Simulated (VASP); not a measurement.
**MnO2: X-ray absorption with a core hole**

Aim: an X-ray absorption edge of MnO2 by the supercell core-hole method. The cell has space group P-3m1, a computed entry that need not be the common form of this compound. The start is a computed cell from the Materials Project.

Program: VASP 6.6.1. Level of theory: LDA, DFT+U (Mn d 4 eV), spin-polarised from a ferromagnetic start; plane waves and PAW (Mn_pv, Mn_pv, O), in the first sound run; inputs show where later runs differ. Results are calculated unless marked as measured.

## 1. Starting point

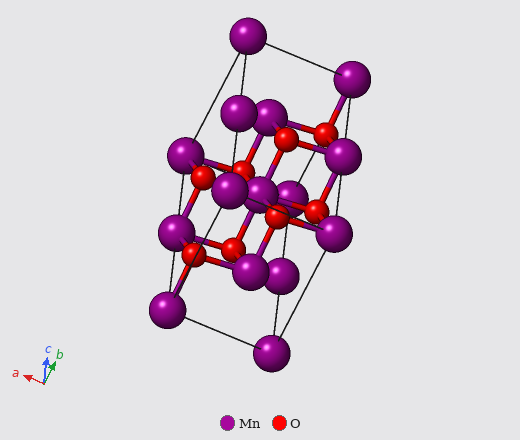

The cell as given, from a free direction (manganese purple, oxygen red). Bonds to atoms that aren't drawn are left out. Some periodic images of atoms are drawn too.

Structure file:

```xyz
12
Lattice="-1.4283 -2.4739 -4.6014 1.4283 2.4739 -4.6014 5.7132 0.0000 0.0000" Properties=species:S:1:pos:R:3 pbc="T T T"
Mn    0.0000    0.0000   -2.3007
Mn    0.0000    0.0000   -6.9021
Mn    2.8566    0.0000   -2.3007
Mn    2.8566    0.0000   -6.9021
O     4.2849   -0.8246   -5.9528
O     5.7132    1.6492   -5.9528
O     1.4283   -0.8246   -5.9528
O     2.8566    1.6492   -5.9528
O     1.4283    0.8246   -3.2499
O     0.0000   -1.6492   -3.2499
O     4.2849    0.8246   -3.2499
O     2.8566   -1.6492   -3.2499
```

## 2. Supercell without a hole

The cell without a hole gives, with ICORELEVEL = 1, the Kohn-Sham core levels of the initial state. It is a supercell, which puts a hole 5.4 Å from its nearest image.

INCAR reads:

```
SYSTEM = MnO2
PREC = Accurate
ENCUT = 400
EDIFF = 1E-05
NELM = 100
ISMEAR = 0
SIGMA = 0.05
LREAL = .FALSE.
ALGO = Normal
GGA = CA
NBANDS = 78
ISPIN = 2
MAGMOM = 4 4 4 4 0 0 0 0 0 0 0 0
LDAU = .TRUE.
LDAUTYPE = 2
LDAUL = 2 2 -1
LDAUU = 4 4 0
LDAUJ = 0 0 0
LDAUPRINT = 1
LASPH = .TRUE.
LMAXMIX = 4
LWAVE = .FALSE.
LCHARG = .FALSE.
KPAR = 4
NCORE = 2
ICORELEVEL = 1
```

POSCAR reads:

```
MnO2
1.0
   -1.4282890902     -2.4738692722     -4.6013740589
    1.4282890902      2.4738692722     -4.6013740589
    5.7131563608      0.0000000000      0.0000000000
Mn Mn O
1 3 8
Direct
    0.2500000000      0.2500000000      0.0000000000
    0.7500000000      0.7500000000      0.0000000000
    0.2500000000      0.2500000000      0.5000000000
    0.7500000000      0.7500000000      0.5000000000
    0.8135203817      0.4801870484      0.8333333333
    0.3135203816      0.9801870484      0.8333333333
    0.8135203817      0.4801870484      0.3333333333
    0.3135203816      0.9801870484      0.3333333333
    0.1864796184      0.5198129516      0.1666666667
    0.6864796184      0.0198129517      0.1666666667
    0.1864796184      0.5198129516      0.6666666667
    0.6864796184      0.0198129517      0.6666666667
```

KPOINTS reads:

```
Automatic mesh
0
Gamma
4 4 3
0 0 0
```

The projector-augmented-wave data sets are Mn_pv, Mn_pv and O (PBE family, release 64).

Launch:

```console
mpirun -np 8 vasp_std
```

The program printed:

```text
[banner, memory and clock lines left out]
running    8 mpi-ranks, on    1 nodes
 distrk:  each k-point on    2 cores,    4 groups
 distr:  one band on    2 cores,    1 groups

 POSCAR found type information on POSCAR MnMnO
 POSCAR found :  3 types and      12 ions
|                                                                             |
|               ----> ADVICE to this user running VASP <----                  |
|                                                                             |
|     You enforced a specific xc type in the INCAR file but a different       |
|     [... a line on the potential file left out ...]
|     I HOPE YOU KNOW WHAT YOU ARE DOING!                                     |
|                                                                             |

 LDA part: xc-table for (Slater(with rela. corr.)+CA(PZ))
 , standard interpolation
|                                                                             |
|           W    W    AA    RRRRR   N    N  II  N    N   GGGG   !!!           |
|           W    W   A  A   R    R  NN   N  II  NN   N  G    G  !!!           |
|           W    W  A    A  R    R  N N  N  II  N N  N  G       !!!           |
|           W WW W  AAAAAA  RRRRR   N  N N  II  N  N N  G  GGG   !            |
|           WW  WW  A    A  R   R   N   NN  II  N   NN  G    G                |
|           W    W  A    A  R    R  N    N  II  N    N   GGGG   !!!           |
|                                                                             |
|     Your reciprocal lattice and k-lattice belong to different lattice       |
|     classes:                                                                |
|                                                                             |
|        The reciprocal lattice is body-centered orthorhombic,                |
|        whereas your k-lattice is base-centered monoclinic.                  |
|                                                                             |
|     Results are often still useful ...                                      |
|                                                                             |

 POSCAR, INCAR and KPOINTS ok, starting setup
 FFT: planning ... GRIDC
 FFT: planning ... GRID_SOFT
 FFT: planning ... GRID
 WAVECAR not read
 entering main loop
       N       E                     dE             d eps       ncg     rms          rms(c)
DAV:   1     0.119479464959E+04    0.11948E+04   -0.45723E+04  8488   0.128E+03
DAV:   2     0.190095445411E+02   -0.11758E+04   -0.10620E+04  8342   0.412E+02
DAV:   3    -0.115127109549E+03   -0.13414E+03   -0.12959E+03  8938   0.155E+02
DAV:   4    -0.118363678714E+03   -0.32366E+01   -0.32234E+01  9168   0.258E+01
DAV:   5    -0.118392671150E+03   -0.28992E-01   -0.28980E-01  9110   0.256E+00    0.625E+01
DAV:   6    -0.103952172820E+03    0.14440E+02   -0.11227E+02 10228   0.915E+01    0.584E+01
DAV:   7    -0.952747323119E+02    0.86774E+01   -0.50980E+01  9066   0.720E+01    0.269E+01
DAV:   8    -0.937141903800E+02    0.15605E+01   -0.63708E+00  9164   0.158E+01    0.107E+01
DAV:   9    -0.937188294078E+02   -0.46390E-02   -0.82083E-01 10338   0.102E+01    0.523E+00
DAV:  10    -0.936480167532E+02    0.70813E-01   -0.65167E-01  9396   0.558E+00    0.153E+00
DAV:  11    -0.936501886579E+02   -0.21719E-02   -0.30861E-02  9302   0.104E+00    0.730E-01
DAV:  12    -0.936517698755E+02   -0.15812E-02   -0.55961E-03  9454   0.294E-01    0.394E-01
DAV:  13    -0.936517591444E+02    0.10731E-04   -0.60657E-04  9848   0.244E-01    0.127E-01
DAV:  14    -0.936518091737E+02   -0.50029E-04   -0.19738E-04  9330   0.125E-01    0.659E-02
DAV:  15    -0.936518188677E+02   -0.96940E-05   -0.56383E-05  8408   0.744E-02
   1 F= -.93651819E+02 E0= -.93651819E+02  d E =-.150966E-30  mag=    12.0000
```

The job ended after 47 s (8 MPI ranks of Intel Xeon Platinum 8559C (Emerald Rapids), shared host; peak memory 1.9 GiB; 6 min of CPU time).

The logs omit lines about the potential files and the build; timing stands in the text.

From OUTCAR (step 2):

```text
ion  position               nearest neighbor table
   1  0.250  0.250  0.000-   8 1.90  11 1.90   9 1.90   6 1.90   5 1.90  10 1.90   3 2.86   3 2.86
                             2 2.86   4 2.86   2 2.86   4 2.86
   2  0.750  0.750  0.000-   7 1.90   5 1.90  12 1.90  10 1.90   6 1.90   9 1.90   4 2.86   4 2.86
                             1 2.86   3 2.86   1 2.86   3 2.86
   3  0.250  0.250  0.500-   6 1.90   9 1.90   8 1.90  11 1.90   7 1.90  12 1.90   1 2.86   1 2.86
                             2 2.86   4 2.86   4 2.86   2 2.86
   4  0.750  0.750  0.500-   5 1.90   7 1.90  10 1.90  12 1.90  11 1.90   8 1.90   2 2.86   2 2.86
                             1 2.86   3 2.86   3 2.86   1 2.86
   5  0.814  0.480  0.833-   4 1.90   2 1.90   1 1.90
   6  0.314  0.980  0.833-   3 1.90   1 1.90   2 1.90
   7  0.814  0.480  0.333-   2 1.90   4 1.90   3 1.90
   8  0.314  0.980  0.333-   1 1.90   3 1.90   4 1.90
   9  0.186  0.520  0.167-   3 1.90   1 1.90   2 1.90
  10  0.686  0.020  0.167-   4 1.90   2 1.90   1 1.90
  11  0.186  0.520  0.667-   1 1.90   3 1.90   4 1.90
  12  0.686  0.020  0.667-   2 1.90   4 1.90   3 1.90

  LATTYP: Found a face centered orthorhombic cell.
 ALAT       =     5.7131563609
 B/A-ratio  =     1.6107992739
 C/A-ratio  =     1.7320508075

 Subroutine GETGRP returns: Found  4 space group operations
 (whereof  2 operations were pure point group operations)

The static configuration has the point symmetry C_1h.
 The point group associated with its full space group is C_2h.

 Found     26 irreducible k-points:

   k-points           NKPTS =     26   k-points in BZ     NKDIM =     26   number of bands    NBANDS=     78

   dimension x,y,z NGX =    36 NGY =   36 NGZ =   40
   dimension x,y,z NGXF=    72 NGYF=   72 NGZF=   80

   ENCUT  =  400.0 eV  29.40 Ry    5.42 a.u.   8.83  8.83  9.32*2*pi/ulx,y,z

   NELECT =     100.0000    total number of electrons

 k-points in reciprocal lattice and weights: Automatic mesh
   0.00000000  0.00000000  0.00000000       0.021
   0.25000000 -0.00000000  0.00000000       0.042
   0.50000000 -0.00000000  0.00000000       0.021
  -0.00000000  0.25000000  0.00000000       0.042
   0.25000000  0.25000000  0.00000000       0.042
   0.50000000  0.25000000  0.00000000       0.042
  -0.25000000  0.25000000  0.00000000       0.042
  -0.00000000  0.50000000  0.00000000       0.021
   0.25000000  0.50000000  0.00000000       0.042
[...]
0.50000000 -0.25000000  0.33333333       0.042
  -0.25000000 -0.25000000  0.33333333       0.042

atom =   1  type =  1  l = 2

 onsite density matrix

spin component  1

  0.7922  0.0000 -0.0000  0.2031 -0.0000
  0.0000  0.7219 -0.0000 -0.0000  0.2031
 -0.0000 -0.0000  0.9619  0.0000  0.0000
  0.2031 -0.0000  0.0000  0.7219  0.0000
 -0.0000  0.2031  0.0000  0.0000  0.7922

spin component  2

  0.2051 -0.0000 -0.0000 -0.1192 -0.0000
 -0.0000  0.2242  0.0000 -0.0000 -0.1192
 -0.0000  0.0000  0.0914 -0.0000  0.0000
 -0.1192 -0.0000 -0.0000  0.2242 -0.0000
 -0.0000 -0.1192  0.0000 -0.0000  0.2051

 occupancies and eigenvectors

  o =  0.0914  v =  0.0000  0.0000  0.0000  0.0000  0.0000 -0.0015  0.0008 -1.0000 -0.0014  0.0009      0.0000  0.0000  0.0000  0.0000  0.0000  0.0000  0.0000  0.0000  0.0000  0.0000
  o =  0.0950  v =  0.0000  0.0000  0.0000  0.0000  0.0000  0.3673  0.5875  0.0000  0.3392  0.6362      0.0000  0.0000  0.0000  0.0000  0.0000  0.0000  0.0000  0.0000  0.0000  0.0000
  o =  0.0951  v =  0.0000  0.0000  0.0000  0.0000  0.0000  0.6363 -0.3391 -0.0024  0.5874 -0.3674      0.0000  0.0000  0.0000  0.0000  0.0000  0.0000  0.0000  0.0000  0.0000  0.0000
  o =  0.3343  v =  0.0000  0.0000  0.0000  0.0000  0.0000  0.3392 -0.6362  0.0000 -0.3673  0.5875      0.0000  0.0000  0.0000  0.0000  0.0000  0.0000  0.0000  0.0000  0.0000  0.0000
  o =  0.3343  v =  0.0000  0.0000  0.0000  0.0000  0.0000 -0.5874 -0.3674 -0.0000  0.6363  0.3392      0.0000  0.0000  0.0000  0.0000  0.0000  0.0000  0.0000  0.0000  0.0000  0.0000
  o =  0.5509  v = -0.3220  0.6625  0.0000  0.3825 -0.5577  0.0000  0.0000  0.0000  0.0000  0.0000      0.0000  0.0000  0.0000  0.0000  0.0000  0.0000  0.0000  0.0000  0.0000  0.0000
  o =  0.5510  v =  0.5577  0.3825  0.0000 -0.6626 -0.3220  0.0000  0.0000  0.0000  0.0000  0.0000      0.0000  0.0000  0.0000  0.0000  0.0000  0.0000  0.0000  0.0000  0.0000  0.0000
  o =  0.9619  v =  0.0010 -0.0005  1.0000  0.0009 -0.0006  0.0000  0.0000  0.0000  0.0000  0.0000      0.0000  0.0000  0.0000  0.0000  0.0000  0.0000  0.0000  0.0000  0.0000  0.0000
  o =  0.9631  v = -0.3825 -0.5577 -0.0000 -0.3220 -0.6625  0.0000  0.0000  0.0000  0.0000  0.0000      0.0000  0.0000  0.0000  0.0000  0.0000  0.0000  0.0000  0.0000  0.0000  0.0000
  o =  0.9631  v =  0.6626 -0.3220 -0.0015  0.5576 -0.3825  0.0000  0.0000  0.0000  0.0000  0.0000      0.0000  0.0000  0.0000  0.0000  0.0000  0.0000  0.0000  0.0000  0.0000  0.0000

atom =   2  type =  2  l = 2

 onsite density matrix

spin component  1

  0.7922  0.0000 -0.0000  0.2031 -0.0000
  0.0000  0.7219 -0.0000 -0.0000  0.2031
 -0.0000 -0.0000  0.9618  0.0000  0.0000
  0.2031 -0.0000  0.0000  0.7219  0.0000
 -0.0000  0.2031  0.0000  0.0000  0.7922

spin component  2

 occupancies and eigenvectors

  o =  0.0914  v =  0.0000  0.0000  0.0000  0.0000  0.0000 -0.0014  0.0008 -1.0000 -0.0013  0.0008      0.0000  0.0000  0.0000  0.0000  0.0000  0.0000  0.0000  0.0000  0.0000  0.0000
  o =  0.0950  v =  0.0000  0.0000  0.0000  0.0000  0.0000  0.3673  0.5875  0.0000  0.3392  0.6362      0.0000  0.0000  0.0000  0.0000  0.0000  0.0000  0.0000  0.0000  0.0000  0.0000
  o =  0.0951  v =  0.0000  0.0000  0.0000  0.0000  0.0000  0.6363 -0.3392 -0.0022  0.5874 -0.3674      0.0000  0.0000  0.0000  0.0000  0.0000  0.0000  0.0000  0.0000  0.0000  0.0000
  o =  0.3343  v =  0.0000  0.0000  0.0000  0.0000  0.0000  0.3392 -0.6362  0.0000 -0.3673  0.5875      0.0000  0.0000  0.0000  0.0000  0.0000  0.0000  0.0000  0.0000  0.0000  0.0000
  o =  0.3343  v =  0.0000  0.0000  0.0000  0.0000  0.0000 -0.5874 -0.3674 -0.0000  0.6363  0.3392      0.0000  0.0000  0.0000  0.0000  0.0000  0.0000  0.0000  0.0000  0.0000  0.0000
  o =  0.5509  v =  0.3220 -0.6626 -0.0000 -0.3825  0.5577  0.0000  0.0000  0.0000  0.0000  0.0000      0.0000  0.0000  0.0000  0.0000  0.0000  0.0000  0.0000  0.0000  0.0000  0.0000
  o =  0.5510  v = -0.5576 -0.3825 -0.0000  0.6626  0.3220  0.0000  0.0000  0.0000  0.0000  0.0000      0.0000  0.0000  0.0000  0.0000  0.0000  0.0000  0.0000  0.0000  0.0000  0.0000
  o =  0.9618  v = -0.0011  0.0006 -1.0000 -0.0010  0.0006  0.0000  0.0000  0.0000  0.0000  0.0000      0.0000  0.0000  0.0000  0.0000  0.0000  0.0000  0.0000  0.0000  0.0000  0.0000
[...]
o =  0.5510  v = -0.5529 -0.3921 -0.0000  0.6570  0.3300  0.0000  0.0000  0.0000  0.0000  0.0000      0.0000  0.0000  0.0000  0.0000  0.0000  0.0000  0.0000  0.0000  0.0000  0.0000
  o =  0.9619  v = -0.0025  0.0010 -1.0000 -0.0021  0.0012  0.0000  0.0000  0.0000  0.0000  0.0000      0.0000  0.0000  0.0000  0.0000  0.0000  0.0000  0.0000  0.0000  0.0000  0.0000
  o =  0.9632  v =  0.4004  0.5487 -0.0004  0.3370  0.6519  0.0000  0.0000  0.0000  0.0000  0.0000      0.0000  0.0000  0.0000  0.0000  0.0000  0.0000  0.0000  0.0000  0.0000  0.0000
  o =  0.9632  v =  0.6519 -0.3370 -0.0036  0.5487 -0.4004  0.0000  0.0000  0.0000  0.0000  0.0000      0.0000  0.0000  0.0000  0.0000  0.0000  0.0000  0.0000  0.0000  0.0000  0.0000

atom =   4  type =  2  l = 2

 onsite density matrix

spin component  1

spin component  2

 occupancies and eigenvectors

  o =  0.0914  v =  0.0000  0.0000  0.0000  0.0000  0.0000 -0.0011  0.0005 -1.0000 -0.0010  0.0005      0.0000  0.0000  0.0000  0.0000  0.0000  0.0000  0.0000  0.0000  0.0000  0.0000
  o =  0.0950  v =  0.0000  0.0000  0.0000  0.0000  0.0000  0.3651  0.5887 -0.0001  0.3371  0.6375      0.0000  0.0000  0.0000  0.0000  0.0000  0.0000  0.0000  0.0000  0.0000  0.0000
  o =  0.0951  v =  0.0000  0.0000  0.0000  0.0000  0.0000  0.6376 -0.3371 -0.0016  0.5886 -0.3651      0.0000  0.0000  0.0000  0.0000  0.0000  0.0000  0.0000  0.0000  0.0000  0.0000
  o =  0.3343  v =  0.0000  0.0000  0.0000  0.0000  0.0000  0.3388 -0.6365  0.0000 -0.3669  0.5878      0.0000  0.0000  0.0000  0.0000  0.0000  0.0000  0.0000  0.0000  0.0000  0.0000
  o =  0.3343  v =  0.0000  0.0000  0.0000  0.0000  0.0000 -0.5877 -0.3670 -0.0000  0.6366  0.3387      0.0000  0.0000  0.0000  0.0000  0.0000  0.0000  0.0000  0.0000  0.0000  0.0000
  o =  0.5509  v =  0.3139 -0.6680 -0.0000 -0.3729  0.5623  0.0000  0.0000  0.0000  0.0000  0.0000      0.0000  0.0000  0.0000  0.0000  0.0000  0.0000  0.0000  0.0000  0.0000  0.0000
  o =  0.5510  v = -0.5622 -0.3729 -0.0000  0.6680  0.3139  0.0000  0.0000  0.0000  0.0000  0.0000      0.0000  0.0000  0.0000  0.0000  0.0000  0.0000  0.0000  0.0000  0.0000  0.0000
  o =  0.9619  v = -0.0022  0.0013 -1.0000 -0.0019  0.0015  0.0000  0.0000  0.0000  0.0000  0.0000      0.0000  0.0000  0.0000  0.0000  0.0000  0.0000  0.0000  0.0000  0.0000  0.0000
  o =  0.9632  v =  0.3644  0.5662  0.0004  0.3067  0.6727  0.0000  0.0000  0.0000  0.0000  0.0000      0.0000  0.0000  0.0000  0.0000  0.0000  0.0000  0.0000  0.0000  0.0000  0.0000
  o =  0.9632  v =  0.6727 -0.3067 -0.0036  0.5662 -0.3644  0.0000  0.0000  0.0000  0.0000  0.0000      0.0000  0.0000  0.0000  0.0000  0.0000  0.0000  0.0000  0.0000  0.0000  0.0000

 the core state eigenenergies are
   1-  1s  -6421.2139  2s   -736.2912  2p   -622.5071  3s    -77.1947
   2-  1s  -6421.2132  2s   -736.2905  2p   -622.5064  3s    -77.1943
   3-  1s  -6421.2160  2s   -736.2931  2p   -622.5091  3s    -77.1958
   4-  1s  -6421.2160  2s   -736.2931  2p   -622.5091  3s    -77.1958
   5-  1s   -502.9229
   6-  1s   -502.9229
   7-  1s   -502.9227
   8-  1s   -502.9227
   9-  1s   -502.9229
  10-  1s   -502.9229
  11-  1s   -502.9227
  12-  1s   -502.9227

 E-fermi :   2.6357

 spin component 1
 k-point     1 :       0.0000    0.0000    0.0000
  band No.  band energies     occupation
    ...
     52       1.2606      1.00000
     53       1.5029      1.00000
     54       1.6009      1.00000
     55       1.6010      1.00000
     56       1.8989      1.00000
     57       4.7255      0.00000
     58       4.7566      0.00000
     59       4.7568      0.00000
     60       5.3113      0.00000
     61       5.3116      0.00000
    ...

 k-point     2 :       0.2500   -0.0000    0.0000
  band No.  band energies     occupation
    ...
     52       1.5606      1.00000
     53       1.5804      1.00000
     54       1.6601      1.00000
     55       1.7619      1.00000
     56       2.1480      1.00000
     57       4.3250      0.00000
     58       4.5835      0.00000
     59       4.7914      0.00000
     60       5.0285      0.00000
     61       5.0762      0.00000
    ...

 k-point     3 :       0.5000   -0.0000    0.0000
  band No.  band energies     occupation
    ...
     52       1.5490      1.00000
     53       1.7365      1.00000
     54       1.7365      1.00000
     55       2.1925      1.00000
     56       2.1925      1.00000
     57       4.1575      0.00000
     58       4.1576      0.00000
     59       4.5911      0.00000
     60       4.5912      0.00000
     61       4.8307      0.00000
    ...

 k-point     4 :      -0.0000    0.2500    0.0000
  band No.  band energies     occupation
    ...
     52       1.3843      1.00000
     53       1.5267      1.00000
     54       1.5449      1.00000
     55       1.6261      1.00000
     56       2.1393      1.00000
     57       4.6242      0.00000
     58       4.6532      0.00000
     59       4.7441      0.00000
     60       5.0380      0.00000
     61       5.0560      0.00000
    ...

 k-point     5 :       0.2500    0.2500    0.0000
  band No.  band energies     occupation
    ...
     52       1.1062      1.00000
     53       1.1062      1.00000
     54       1.5768      1.00000
     55       1.5769      1.00000
     56       2.0145      1.00000
     57       4.7463      0.00000
     58       4.7463      0.00000
     59       4.7465      0.00000
     60       5.3602      0.00000
     61       5.3604      0.00000
    ...

 k-point     6 :       0.5000    0.2500    0.0000
  band No.  band energies     occupation
    ...
     52       1.3842      1.00000
     53       1.5450      1.00000
     54       1.6338      1.00000
     55       1.6437      1.00000
     56       2.2293      1.00000
     57       4.4111      0.00000
     58       4.6530      0.00000
     59       4.7442      0.00000
     60       5.0173      0.00000
     61       5.0559      0.00000
    ...

  Total       -8.0731624     -8.0571735     -8.8446799      0.0138468     -0.0003029      0.0005246
  in kB      -99.4452119    -99.2482611   -108.9487647      0.1705644     -0.0037307      0.0064618
  external PRESSURE =    -102.5474125 kB  Pullay stress =       0.0000000 kB

  energy-cutoff  :      400.00
  volume of cell :      130.07
      direct lattice vectors                 reciprocal lattice vectors
    -1.428289090 -2.473869272 -4.601374059     0.000000000 -0.202112539 -0.108663194
     1.428289090  2.473869272 -4.601374059     0.000000000  0.202112539 -0.108663194
     5.713156361  0.000000000  0.000000000     0.175034593 -0.101056270  0.000000000

 POSITION                                       TOTAL-FORCE (eV/Angst)
 -----------------------------------------------------------------------------------
      0.00000      0.00000     -2.30069         0.000000     -0.000000      0.000000
      0.00000      0.00000     -6.90206         0.000000     -0.000000     -0.000000
      2.85658      0.00000     -2.30069         0.000000     -0.000000     -0.000000
      2.85658      0.00000     -6.90206         0.000000      0.000000     -0.000000
      4.28487     -0.82462     -5.95283        -0.000624      0.000303     -0.206313
      5.71316      1.64925     -5.95283        -0.000574      0.000389     -0.206313
      1.42829     -0.82462     -5.95283        -0.000722      0.000417     -0.206174
      2.85658      1.64925     -5.95283        -0.000767      0.000443     -0.206160
      1.42829      0.82462     -3.24992         0.000574     -0.000389      0.206313
      0.00000     -1.64925     -3.24992         0.000624     -0.000303      0.206313
      4.28487      0.82462     -3.24992         0.000767     -0.000443      0.206160
      2.85658     -1.64925     -3.24992         0.000722     -0.000417      0.206174
 -----------------------------------------------------------------------------------
    total drift:                                0.000000      0.000000      0.000002

  FREE ENERGIE OF THE ION-ELECTRON SYSTEM (eV)
  ---------------------------------------------------
  free  energy   TOTEN  =       -93.6518188677 eV

  energy  without entropy=      -93.6518188677  energy(sigma->0) =      -93.65181887

[... 6 further parts left out ...]
```

The magnetic state follows from one typed start and may not be the lowest. These are scalar-relativistic Kohn-Sham levels of the ground state, with no core hole, so they are not binding energies. The PAW data sets were made with PBE, though LDA sets exist; this is a small mismatch.

This step gave:

* free energy (TOTEN): -93.6518 eV
* Fermi energy: 2.636 eV
* pressure: -10.25 GPa
* moment of the cell, from the last line of the log: 12 μB

(Continued in part 2 of 3.)

[Lines on the potential files, build, host, timing and source positions are cut from VASP's logs without a mark.]

[Logs are printed without paths, hosts, clocks, repeated set-up lines and the standing remarks that a program may print on its own settings, such as how far it seeks lower states.]

[Hosts, paths, dates, database ids (printed as entryN), source tags and the programs' standing remarks are cut or masked in the printed files.]
